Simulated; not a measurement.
# Neighbours in Ca₂Nb₂O₇, shell by shell

Ca₂Nb₂O₇, cubic, space group Fd3̄m (No. 227), with a = 10.402 Å. Cell and atoms were relaxed with PBEsol.

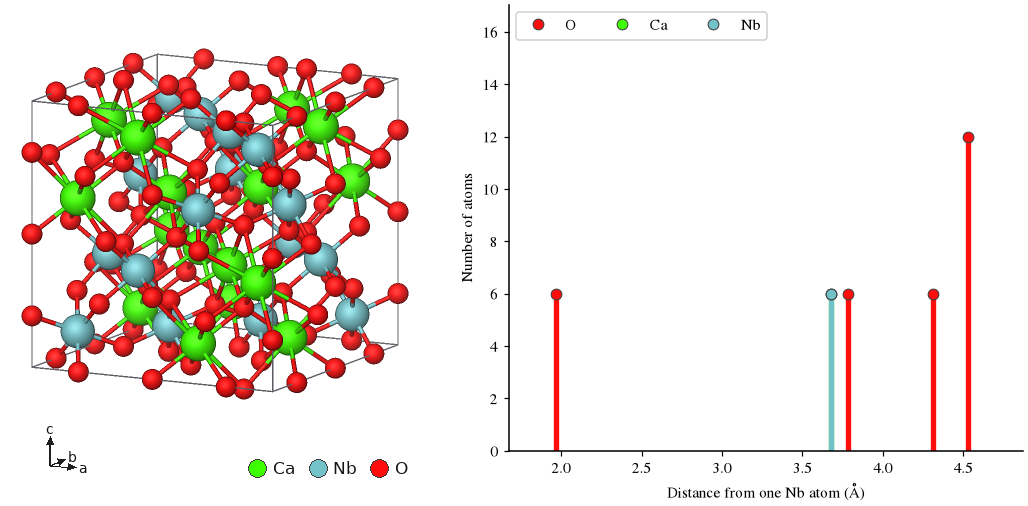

Counting outward from one Nb, the atoms come in shells: 6 O at 1.97 Å, 6 Ca at 3.68 Å, 6 Nb at 3.68 Å and 6 O at 3.78 Å. A pair distribution function has its peaks at these distances, each broadened by the atoms' motion. The nearest other Nb atoms lie 3.68 Å away, 1.87 times as far as the first shell.

| distance (Å) | element | atoms |
| --- | --- | --- |
| 1.970 | O | 6 |
| 3.678 | Ca | 6 |
| 3.678 | Nb | 6 |
| 3.783 | O | 6 |
| 4.312 | O | 6 |
| 4.527 | O | 12 |

Run time: 18 s on 8 threads of Arm Neoverse V1, shared host (cell relaxation, PBEsol, Ca2Nb2O7, 22 atoms, k-mesh 5×5×5, cutoff 420 eV).
